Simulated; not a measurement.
# In2S3: complex band structure, part 3 of 3

Aim: the decay constants that govern tunnelling through In2S3.

PBE DFT, plane waves, PAW files (the session's first sound run).

So far, gap on path (eV): step 2 (band edges) 0.855; step 5 (band edges under strain, k-mesh 6×6×6, strain -0.04) 1.28; step 7 (band edges under strain, k-mesh 6×6×6, strain -0.02) 1.05; step 9 (band edges under strain, k-mesh 6×6×6, strain 0.02) 0.678.

## Step 10: Complex bands under strain, strain 0.02

This step: PBE DFT, plane waves, PAW files; complex bands by layer matching along the plane's normal.

The complex bands of the strained cell.

Input file input.yaml:

```yaml
crystal:
  lattice:
    - [5.6967050184, 0.0, 0.0]
    - [0.0, 4.04814132, 0.0]
    - [2.8483525092, 2.02407066, 6.1640262294]
  atoms:
    - { symbol: In, position: [0.1652594, 0.15688033, 0.68623934] }
    - { symbol: In, position: [0.85149874, 0.84311967, 0.31376066] }
    - { symbol: S, position: [0.89402006, 0.662563545, 0.67487291] }
    - { symbol: S, position: [0.56889297, 0.337436455, 0.32512709] }
    - { symbol: S, position: [0.27032784, 0.0, 0.0] }
kpoints:
  mp_grid: { grid: [6, 6, 6] }
scf:
  occupations: { method: fixed }
hamiltonian:
  xc: pbe
output:
  eigenvalues: true
  transmission:
    leads: [[0, 0]]
    kpoints: [[0.0, 0.0], [0.5, 0.0]]
    e_range: [-1.0, 1.68]
    de: 0.05
```

Started as:

```bash
> dft run input.yaml --threads 2 --pin off --max-ram 4096MiB --backend cpu --events-out ev --progress --plain --runs-dir out
```

Numbers of over 12 decimals in the logs are rounded to 6 here.

Output:

```text
[...]
Crystal: 5 atoms, lattice volume = 142.149 Å³
Basis set: ecut = 420 eV, 2771 PW (Γ)
Bands: 27, of which v1, the nominal top of the filled ones, is band 22 counted from 1 (21 counted from 0)
Symmetry: 4 space group operations
[...]
k-points: 46 of 216 (time reversal used)
[...]
k-point 45: bands = [... 18 lower, 2.3281, 2.9043, 3.2380, 3.8343, 6.7257, 7.5110, 9.1168, 9.4921, ... 1 higher]
--- Transmission ---
  basis      : 203 plane waves across, 8 finite elements along
  points     : 2, as listed
[...]
crystal 0  : S3In2, at the sites [0, 0], period 6.1640 Å: whole cells are its period
[...]
channels       : 0.000000e0 a spin
[...]
slowest decay  : 0.1244 /Å at (0.0000, 0.0000)
[key lines of the parts left out:]
SCF converged after 6 iterations
Free energy (F): -13904.518700 eV
Fermi energy:    4.613885 eV
```

The job ended after 58 s (2 threads of Arm Neoverse N1, shared host; peak memory 0.65 GiB; 1.9 min of CPU time).

K parallel (0, 0); values up to 1.5 1/Å, a degenerate pair printed once or twice; energies at which all values exceed this have no row. Im kz of the slowest decaying states against energy, zero at the highest filled level on the SCF mesh:

| energy (eV) | decay 1 (Å⁻¹) | decay 2 (Å⁻¹) | decay 3 (Å⁻¹) | decay 4 (Å⁻¹) |
| --- | --- | --- | --- | --- |
| -1.0000 | 0.290 | 0.560 | 0.866 | 1.08 |
| -0.7500 | 0.0832 | 0.111 | 0.298 | 0.662 |
| -0.5000 | 0.128 | 0.267 | 0.303 | 0.625 |
| -0.2500 | 0.146 | 0.305 | 0.361 | 0.454 |
| 0.0000 | 0.0114 | 0.149 | 0.304 | 0.439 |
| 0.2500 | 0.135 | 0.300 | 0.443 | 0.514 |
| 0.5000 | 0.0981 | 0.294 | 0.530 | 0.603 |
| 0.7500 | 0.284 | 0.580 | 0.723 | 0.878 |
| 1.0000 | 0.272 | 0.614 | 0.710 | 0.875 |
| 1.2500 | 0.257 | 0.640 | 0.693 | 0.852 |
| 1.5000 | 0.239 | 0.661 | 0.669 | 0.825 |

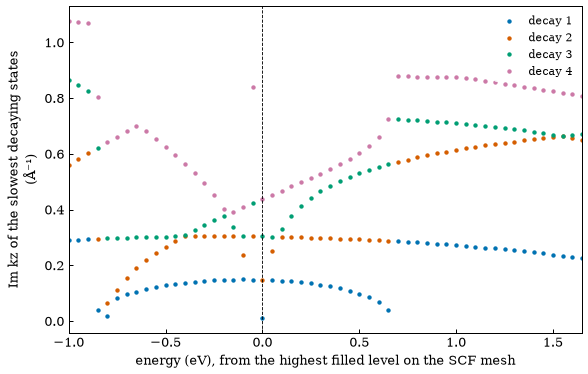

Im kz of the slowest decaying states, plotted against energy.

At the listed wavevectors the last open channel is at -0.05 eV and the next at +0.70 eV on the grid. At +0.35 eV, the grid energy nearest the filling level (the middle of the gap on the SCF mesh), the slowest state at the listed wavevectors decays with κ = 0.124 Å⁻¹, its amplitude falling by e over 8.0 Å; the first such run, plane (010), gave 0.135 Å⁻¹.

## Step 11: Band edges under strain, k-mesh 6×6×6, strain 0.04

This step: PBE DFT, plane waves, PAW files.

The edges again under strain +0.04, with the ions at fixed fractions.

Input file input.yaml:

```yaml
crystal:
  lattice:
    - [5.8084051168, 0.0, 0.0]
    - [0.0, 4.12751664, 0.0]
    - [2.9042025584, 2.06375832, 6.2848894888]
  atoms:
    - { symbol: In, position: [0.1652594, 0.15688033, 0.68623934] }
    - { symbol: In, position: [0.85149874, 0.84311967, 0.31376066] }
    - { symbol: S, position: [0.89402006, 0.662563545, 0.67487291] }
    - { symbol: S, position: [0.56889297, 0.337436455, 0.32512709] }
    - { symbol: S, position: [0.27032784, 0.0, 0.0] }
kpoints:
  mp_grid: { grid: [6, 6, 6] }
  band_path: { path: [VBM, CBM], npoints: 30 }
scf:
  occupations: { method: fixed }
hamiltonian:
  xc: pbe
output:
  eigenvalues: true
```

Output:

```text
[...]
Crystal: 5 atoms, lattice volume = 150.676 Å³
Basis set: ecut = 420 eV, 2915 PW (Γ)
Bands: 27, of which v1, the nominal top of the filled ones, is band 22 counted from 1 (21 counted from 0)
Symmetry: 4 space group operations
[...]
k-points: 46 of 216 (time reversal used)
[...]
--- Band table (eV; the first three rows and the last of 46) ---
  k-point 0: bands = [... 18 lower, 2.3242, 3.1440, 3.2124, 3.9644, 4.5460, 6.6297, 8.2536, 8.2662, ... 1 higher]
  k-point 1: bands = [... 18 lower, 2.3689, 2.8003, 3.1076, 3.9784, 4.8680, 6.5441, 7.6219, 8.8005, ... 1 higher]
  k-point 2: bands = [... 18 lower, 2.3098, 2.4441, 2.8132, 4.0072, 5.3568, 6.3146, 6.9218, 8.5563, ... 1 higher]
  k-point 45: bands = [... 18 lower, 1.8561, 2.3956, 2.6979, 3.3058, 5.9276, 6.6675, 8.4524, 8.8301, ... 1 higher]
[key lines of the parts left out:]
SCF converged after 6 iterations
Free energy (F): -13904.374422 eV
Fermi energy:    4.021947 eV
```

Run time: 54 s. Hardware: 2 threads; peak memory 0.42 GiB; 1.8 min of CPU time.

Electronic bands along the path, in eV, zero at the Fermi level (highest filled level under fixed occupations); v1 is the highest filled band, c1 the lowest empty one:

| point | v4 | v3 | v2 | v1 | c1 | c2 | c3 | c4 |
| --- | --- | --- | --- | --- | --- | --- | --- | --- |
| VBM | -1.62 | -1.60 | -1.54 | 0.00 | 1.61 | 2.07 | 2.60 | 4.41 |
| CBM | -1.70 | -0.88 | -0.81 | -0.06 | 0.52 | 2.61 | 4.23 | 4.24 |

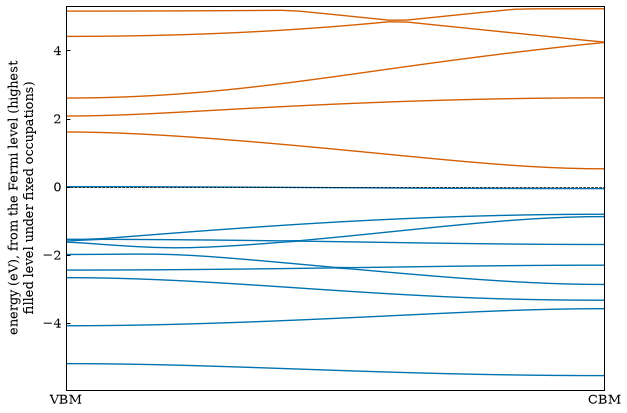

Electronic bands along the path; lines of filled and empty bands in two colours.

The searched edges give 0.524 eV, as on the mesh.

Between step 5 and this run (strain 0.04) the value for the gap on path moves from 1.28 eV to 0.524 eV. That is -94.2 meV per 1 % of strain between these two points.

## Step 12: Comparing the runs

Times are for 2 threads of Arm Neoverse N1, shared host. Results by setting:

| no. | strain | gap on the k-mesh (eV) | time | memory (GiB) |
| --- | --- | --- | --- | --- |
| 1 | -0.04 | 1.277 | 41 s | 0.38 |
| 2 | -0.02 | 1.054 | 44 s | 0.39 |
| 3 | 0.02 | 0.6780 | 52 s | 0.41 |
| 4 | 0.04 | 0.5240 | 54 s | 0.42 |

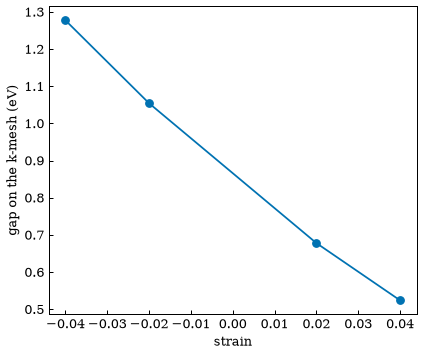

The series as plots.

## Step 13: Complex bands under strain, strain 0.04

This step: PBE DFT, plane waves, PAW files; complex bands by layer matching along the plane's normal.

The complex bands of the strained cell.

Edit input.yaml of step 11 so:

```diff
@@ -13,3 +13,2 @@
   mp_grid: { grid: [6, 6, 6] }
-  band_path: { path: [VBM, CBM], npoints: 30 }
 scf:
@@ -20 +19,6 @@
   eigenvalues: true
+  transmission:
+    leads: [[0, 0]]
+    kpoints: [[0.0, 0.0], [0.5, 0.0]]
+    e_range: [-1.0, 1.52]
+    de: 0.05
```

Output:

```text
[...]
Crystal: 5 atoms, lattice volume = 150.676 Å³
Basis set: ecut = 420 eV, 2915 PW (Γ)
Bands: 27, of which v1, the nominal top of the filled ones, is band 22 counted from 1 (21 counted from 0)
Symmetry: 4 space group operations
[...]
k-points: 46 of 216 (time reversal used)
[...]
k-point 45: bands = [... 18 lower, 1.8561, 2.3956, 2.6979, 3.3058, 5.9276, 6.6675, 8.4524, 8.8301, ... 1 higher]
--- Transmission ---
  basis      : 203 plane waves across, 8 finite elements along
  points     : 2, as listed
[...]
crystal 0  : S3In2, at the sites [0, 0], period 6.2849 Å: whole cells are its period
[...]
channels       : 0.000000e0 a spin
[...]
slowest decay  : 0.1166 /Å at (0.0000, 0.0000)
[key lines of the parts left out:]
SCF converged after 6 iterations
Free energy (F): -13904.374422 eV
Fermi energy:    4.021947 eV
```

The job ended after 77 s (2 threads; peak memory 0.58 GiB).

K parallel (0, 0); values up to 1.5 1/Å, a degenerate pair printed once or twice; energies at which all values exceed this have no row. Table of Im kz of the slowest decaying states by energy, zero at the highest filled level on the SCF mesh:

| energy (eV) | decay 1 (Å⁻¹) | decay 2 (Å⁻¹) | decay 3 (Å⁻¹) | decay 4 (Å⁻¹) |
| --- | --- | --- | --- | --- |
| -1.0000 | 0.289 | 0.561 | 0.862 | 1.08 |
| -0.7500 | 0.0837 | 0.124 | 0.298 | 0.668 |
| -0.5000 | 0.128 | 0.282 | 0.304 | 0.624 |
| -0.2500 | 0.143 | 0.307 | 0.379 | 0.460 |
| 0.0000 | 0.0106 | 0.140 | 0.306 | 0.463 |
| 0.2500 | 0.117 | 0.302 | 0.449 | 0.551 |
| 0.5000 | 0.0388 | 0.296 | 0.537 | 0.717 |
| 0.7500 | 0.287 | 0.587 | 0.708 | 0.876 |
| 1.0000 | 0.275 | 0.621 | 0.694 | 0.871 |
| 1.2500 | 0.260 | 0.647 | 0.676 | 0.842 |
| 1.5000 | 0.244 | 0.651 | 0.669 | 0.814 |

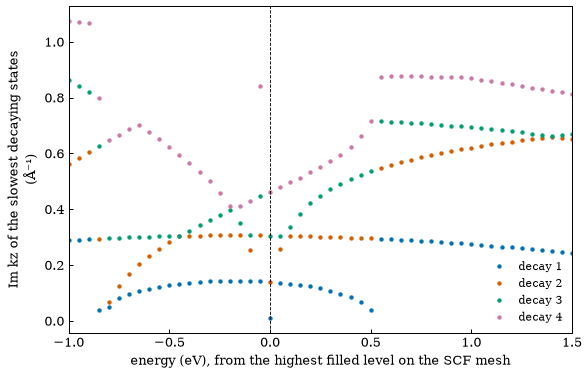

Im kz of the slowest decaying states, plotted against energy.

At the listed wavevectors the last open channel is at -0.05 eV and the next at +0.55 eV on the grid. At +0.25 eV, the grid energy nearest the filling level (the middle of the gap on the SCF mesh), the slowest state at the listed wavevectors decays with κ = 0.117 Å⁻¹, its amplitude falling by e over 8.6 Å; the first such run, plane (010), gave 0.135 Å⁻¹.

## Step 14: Comparing the runs

Times are for 2 threads of Arm Neoverse N1, shared host. The runs compared:

| no. | strain | decay constant at the filling level, slowest listed point (Å⁻¹) | gap on the k-mesh (eV) | time | memory (GiB) |
| --- | --- | --- | --- | --- | --- |
| 1 | -0.04 | 0.1594 | 1.277 | 43 s | 0.58 |
| 2 | -0.02 | 0.1492 | 1.054 | 49 s | 0.6 |
| 3 | 0.02 | 0.1244 | 0.6780 | 58 s | 0.65 |
| 4 | 0.04 | 0.1166 | 0.5240 | 77 s | 0.58 |

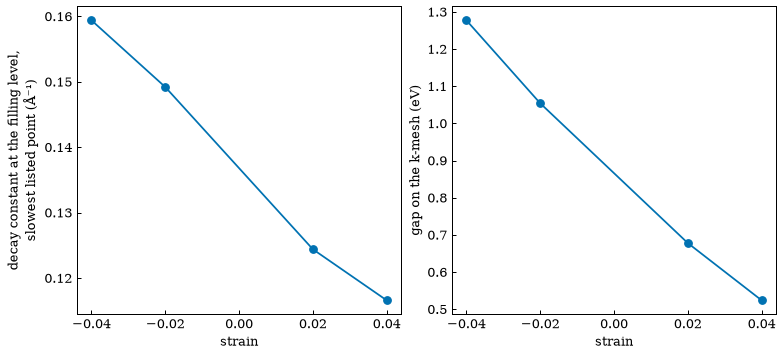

The series as plots.

## Step 15: A repeat with changed settings: scf.convergence.dr2_threshold = 1e-11

This step: PBE DFT, plane waves, PAW files; complex bands by layer matching along the plane's normal; changed: scf.convergence.dr2_threshold = 1e-11.

This run repeats an earlier one, its twin (the complex run, plane (010)), with one setting changed (scf.convergence.dr2_threshold; files written aside). It is meant to test whether the numerical route changes the result or only the time. Where the input is shown as a difference, that is against the step before, not the twin.

Edit input.yaml of step 13 so:

```diff
@@ -2,5 +2,5 @@
   lattice:
-    - [5.8084051168, 0.0, 0.0]
-    - [0.0, 4.12751664, 0.0]
-    - [2.9042025584, 2.06375832, 6.2848894888]
+    - [5.58500492, 0.0, 0.0]
+    - [0.0, 3.968766, 0.0]
+    - [2.79250246, 1.984383, 6.04316297]
   atoms:
@@ -15,2 +15,3 @@
   occupations: { method: fixed }
+  convergence: { dr2_threshold: 1.0e-11 }
 hamiltonian:
@@ -22,3 +23,3 @@
     kpoints: [[0.0, 0.0], [0.5, 0.0]]
-    e_range: [-1.0, 1.52]
-    de: 0.05
+    e_range: [-1.0, 1.85]
+    de: 0.06
```

Output:

```text
[...]
Crystal: 5 atoms, lattice volume = 133.950 Å³
Basis set: ecut = 420 eV, 2627 PW (Γ)
Bands: 27, of which v1, the nominal top of the filled ones, is band 22 counted from 1 (21 counted from 0)
Symmetry: 4 space group operations
[...]
k-points: 46 of 216 (time reversal used)
[...]
SCF iter   1: F=—  HF=-13904.514049 eV  |F-HF|=—  |Δ(HF+E_count)|=         —  Δρ=8.03e-4  dr2=1.47e-3  ethr=1.77e-3  ⟨swp⟩=5.0  Hψ=4727  notcnv=0  defer=127
[...]
SCF iter  10: F=-13904.515018 eV  HF=-13904.515018 eV  |F-HF|=7.28e-12  |Δ(HF+E_count)|=  2.55e-11  Δρ=2.64e-8  dr2=1.30e-12  ethr=1.00e-12  ⟨swp⟩=8.5  Hψ=4611  notcnv=0
SCF 1 converged in 10 iterations: F = -13904.515018 eV  dr2 = 1.30e-12
[...]
transmission: 8 of 16 steps passed
transmission: 16 of 16 steps passed
SCF converged after 10 iterations
Free energy (F): -13904.515018 eV
[...]
Internal energy: -13904.515018 eV  (E = F + TS)
E sigma→0 (E₀):  -13904.515018 eV
Fermi energy:    5.254483 eV
[...]
--- Band table (eV; the first three rows and the last of 46) ---
  k-point 0: bands = [... 18 lower, 3.4235, 4.3788, 4.4680, 5.1865, 6.1089, 8.1905, 9.5622, 9.8012, ... 1 higher]
  k-point 1: bands = [... 18 lower, 3.4838, 3.9625, 4.3370, 5.2029, 6.4729, 8.0956, 9.0432, 10.1842, ... 1 higher]
  k-point 2: bands = [... 18 lower, 3.3393, 3.5843, 3.9736, 5.2369, 7.0266, 7.8881, 8.2055, 10.0281, ... 1 higher]
  k-point 45: bands = [... 18 lower, 2.8414, 3.4588, 3.8249, 4.4073, 7.5802, 8.4083, 9.8314, 10.1940, ... 1 higher]
--- Transmission ---
  basis      : 195 plane waves across, 8 finite elements along
  points     : 2, as listed
[...]
crystal 0  : S3In2, at the sites [0, 0], period 6.0432 Å: whole cells are its period
[...]
channels       : 0.000000e0 a spin
[...]
slowest decay  : 0.1353 /Å at (0.0000, 0.0000)
```

Wall time 55 s (2 threads); peak memory 0.61 GiB; 1.8 min of CPU time.

This step gave:

```
free energy                                               : -13904.5150 eV
Fermi energy                                              : 5.254 eV
gap on the k-mesh                                         : 0.8544 eV
level to which the leads are filled                       : 0.4272 eV from the Fermi level
decay constant at the filling level, zone centre          : 0.1353 Å⁻¹
decay constant at the filling level, slowest listed point : 0.1353 Å⁻¹
```

K parallel (0, 0); values up to 1.5 1/Å, a degenerate pair printed once or twice; energies at which all values exceed this have no row. Table of Im kz of the slowest decaying states by energy, zero at the highest filled level on the SCF mesh:

| energy (eV) | decay 1 (Å⁻¹) | decay 2 (Å⁻¹) | decay 3 (Å⁻¹) | decay 4 (Å⁻¹) |
| --- | --- | --- | --- | --- |
| -1.0000 | 0.291 | 0.554 | 0.873 | 1.08 |
| -0.7600 | 0.0772 | 0.298 | 0.647 | 0.769 |
| -0.5200 | 0.125 | 0.242 | 0.302 | 0.641 |
| -0.2200 | 0.150 | 0.303 | 0.351 | 0.420 |
| 0.0200 | 0.155 | 0.167 | 0.301 | 0.420 |
| 0.2600 | 0.149 | 0.297 | 0.442 | 0.484 |
| 0.5000 | 0.128 | 0.290 | 0.524 | 0.551 |
| 0.7400 | 0.0806 | 0.281 | 0.572 | 0.642 |
| 0.9800 | 0.270 | 0.605 | 0.728 | 0.878 |
| 1.2200 | 0.255 | 0.630 | 0.713 | 0.865 |
| 1.5200 | 0.233 | 0.655 | 0.688 | 0.832 |
| 1.7600 | 0.210 | 0.660 | 0.672 | 0.802 |

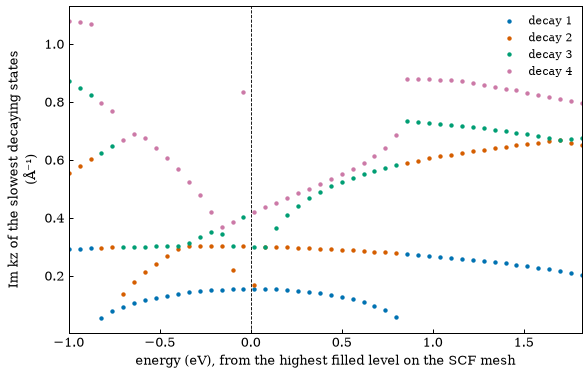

Im kz of the slowest decaying states, plotted against energy.

K parallel (0, 0). The Re kz of states that move upwards by energy, zero at the highest filled level on the SCF mesh:

| energy (eV) | channel 1 (Å⁻¹) | channel 2 (Å⁻¹) |
| --- | --- | --- |
| -1.000 | -0.222 | -0.0864 |
| -0.820 | -0.0872 | - |
| -0.580 | - | - |
| -0.400 | - | - |
| -0.220 | - | - |
| 0.020 | - | - |
| 0.200 | - | - |
| 0.380 | - | - |
| 0.620 | - | - |
| 0.800 | - | - |
| 0.980 | 0.0929 | - |
| 1.220 | 0.174 | - |
| 1.400 | 0.228 | - |
| 1.580 | 0.283 | - |
| 1.820 | 0.364 | - |

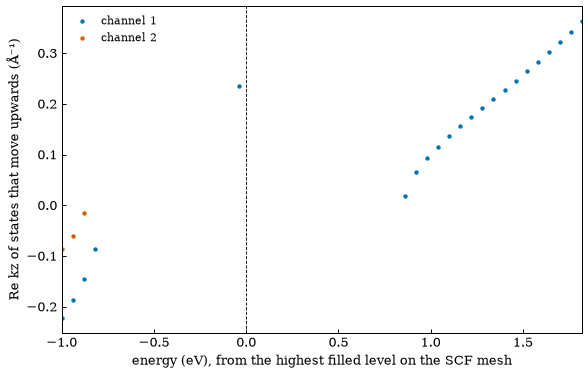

Re kz of states that move upwards, plotted against energy.

K parallel (0.5, 0); values up to 1.5 1/Å, a degenerate pair printed once or twice; energies at which all values exceed this have no row. Im kz of the slowest decaying states against energy, zero at the highest filled level on the SCF mesh:

| energy (eV) | decay 1 (Å⁻¹) | decay 2 (Å⁻¹) | decay 3 (Å⁻¹) | decay 4 (Å⁻¹) |
| --- | --- | --- | --- | --- |
| -1.0000 | 0.330 | 0.353 | 0.634 | 1.34 |
| -0.7600 | 0.340 | 0.403 | 0.619 | 1.32 |
| -0.5200 | 0.347 | 0.431 | 0.581 | 1.30 |
| -0.2200 | 0.323 | 0.353 | 0.449 | 1.27 |
| 0.0200 | 0.354 | 0.454 | 0.561 | 1.24 |
| 0.2600 | 0.353 | 0.451 | 0.619 | 1.21 |
| 0.5000 | 0.351 | 0.442 | 0.650 | 1.19 |
| 0.7400 | 0.347 | 0.426 | 0.426 | 0.668 |
| 0.9800 | 0.341 | 0.403 | 0.680 | 1.13 |
| 1.2200 | 0.335 | 0.368 | 0.686 | 1.10 |
| 1.5200 | 0.299 | 0.327 | 0.689 | 1.06 |
| 1.7600 | 0.187 | 0.324 | 0.687 | 1.03 |

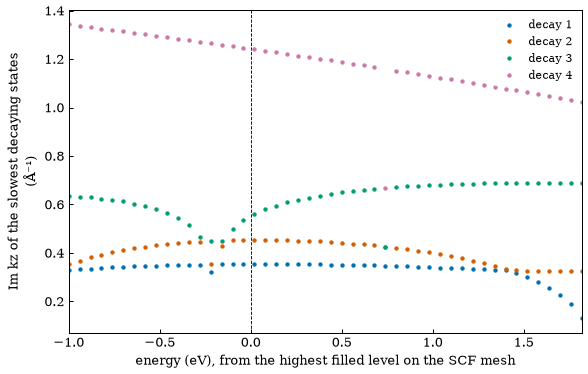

Im kz of the slowest decaying states against energy.

The least decay constant is 0.135 Å⁻¹ against 0.135 Å⁻¹ in the twin: no change within 1 %.

## Step 16: Results

* band gap: 0.855 eV
* least decay constant at mid-gap, normal to (010): 0.135 Å⁻¹
* least decay constant on a mesh, normal to (010): 0.136 Å⁻¹
* least decay constant, strain -0.04: 0.159 Å⁻¹
* least decay constant, strain -0.02: 0.149 Å⁻¹
* least decay constant, strain +0.02: 0.124 Å⁻¹
* least decay constant, strain +0.04: 0.117 Å⁻¹

**Reading.** With PBE, the slowest decay at the wavevectors tried is κ = 0.135 Å⁻¹, normal to (010). Through such a film the transmission near mid-gap falls as exp(−2κd), a factor of ten every 8.5 Å. A free electron under a barrier of half the gap would need a mass of 0.16 mₑ to decay at this rate. A semilocal functional narrows gaps, so real decay constants are likely larger.

[Logs are printed without paths, hosts, clocks, repeated set-up lines and the standing remarks that a program may print on its own settings, such as how far it seeks lower states.]

[Hosts, paths, dates, database ids (printed as entryN), source tags and the programs' standing remarks are cut or masked in the printed files.]
